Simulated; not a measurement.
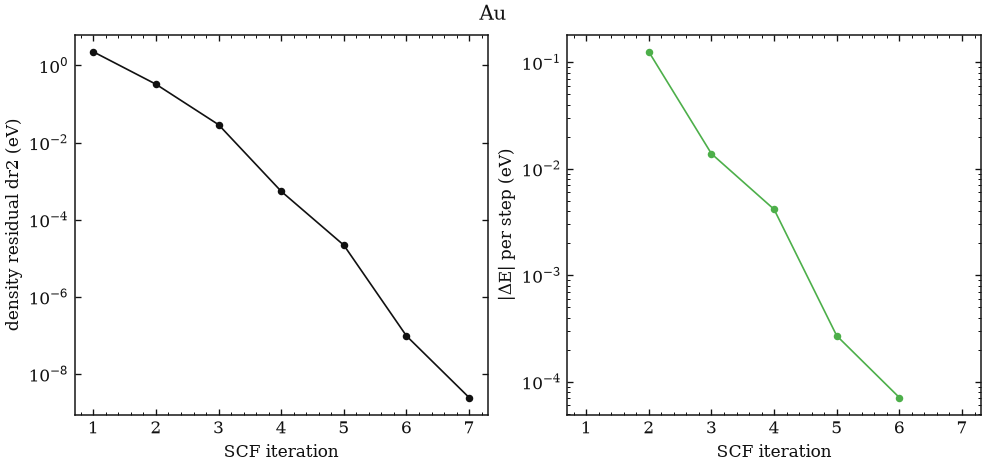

The plot shows the SCF iterations of a calculation: density residual dr2, step-to-step change of the Harris–Foulkes energy. Energy differences below 3 × 10⁻⁶ eV aren't drawn. The starting density is a sum of atomic densities corrected by a trained network.

Au (2 atoms in the cell), run with an electronic-structure code.

```
crystal:
  lattice:
    - [2.8902925737, 0.0, 0.0]
    - [-1.4451462869, 2.5030667932, 0.0]
    - [0.0, 0.0, 4.8647156935]
  atoms:
    - { symbol: Au, position: [0.3333333333, 0.6666666667, 0.75] }
    - { symbol: Au, position: [0.6666666667, 0.3333333333, 0.25] }
basis:
  ecutwfc: 500
kpoints:
  mp_grid: { grid: [1, 1, 1] }
hamiltonian:
  xc: r2scan
scf:
  occupations: { method: gaussian, width: 0.1 }
  max_iter: 100
output:
  forces: true
  eigenvalues: true
  stress: true
```

Command:
```bash
dft run input.yaml --threads 2 --pin off --max-ram 5120MiB --backend cpu --events-out ev --progress --plain --runs-dir out
```

**Did the calculation converge?**

Converged, in 7 iterations. The residual falls at every step.

**What is the residual at the start and at the end?**

It starts near 2 and ends near 2 × 10⁻⁹ eV.

**Is anything amiss with this input?**

The input holds a fault (one k-point for a small cell). The SCF closed all the same, which doesn't make the results meaningful for the real system.
